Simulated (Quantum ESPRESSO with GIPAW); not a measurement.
# How far the functional moves the shieldings of Si₃N₄

Si₃N₄, cubic, space group Fd3̄m (No. 227). Shieldings were computed by the GIPAW method with LDA, PBEsol and PBE in Quantum ESPRESSO, after the atoms had been relaxed with PBE in the given cell. Atoms, cutoff and mesh are the same in all of them. The shieldings leave out the macroscopic shape term, which is the same for all sites.

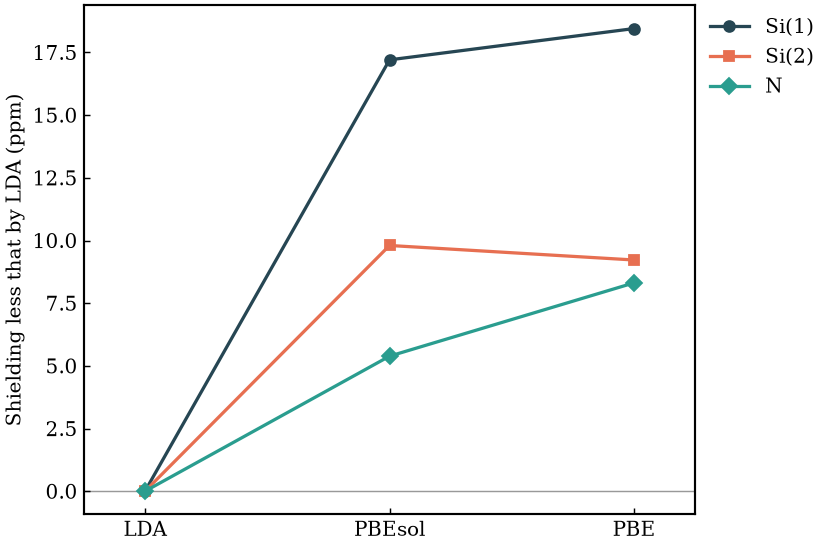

| site | neighbours | LDA (ppm) | PBEsol (ppm) | PBE (ppm) |
| --- | --- | --- | --- | --- |
| Si(1) | four N at 1.76 Å | 364.2 | 381.4 | 382.6 |
| Si(2) | six N at 1.87 Å | 553.1 | 562.9 | 562.3 |
| N | four Si at 1.76 to 1.87 Å | 100.8 | 106.1 | 109.1 |

Si(1) answers most to the functional: its shielding spans 18.5 ppm, that of N only 8.3 ppm. Shieldings of different functionals shouldn't be mixed: a shift needs its reference from the same one.

Measured cost of this study's runs, whether or not they are used above (Si3N4, 14 atoms, k-mesh 5×5×5, cutoff 55 Ry), all on 4 MPI ranks of Arm Neoverse V2, shared host:

| program | run | level | wall time |
| --- | --- | --- | --- |
| Quantum ESPRESSO's pw.x | SCF | PBE | 35 s |
| Quantum ESPRESSO's gipaw.x | NMR shieldings | PBE | 6.6 min |
| Quantum ESPRESSO's pw.x | SCF | LDA | 28 s |
| Quantum ESPRESSO's gipaw.x | NMR shieldings | LDA | 6.6 min |
| Quantum ESPRESSO's pw.x | SCF | PBEsol | 32 s |
| Quantum ESPRESSO's gipaw.x | NMR shieldings | PBEsol | 6.5 min |

Each time is that of one step. Some steps read the files of earlier runs, which need not all be listed here.

[This study's Quantum ESPRESSO runs used a patched development version (8.0dev).]
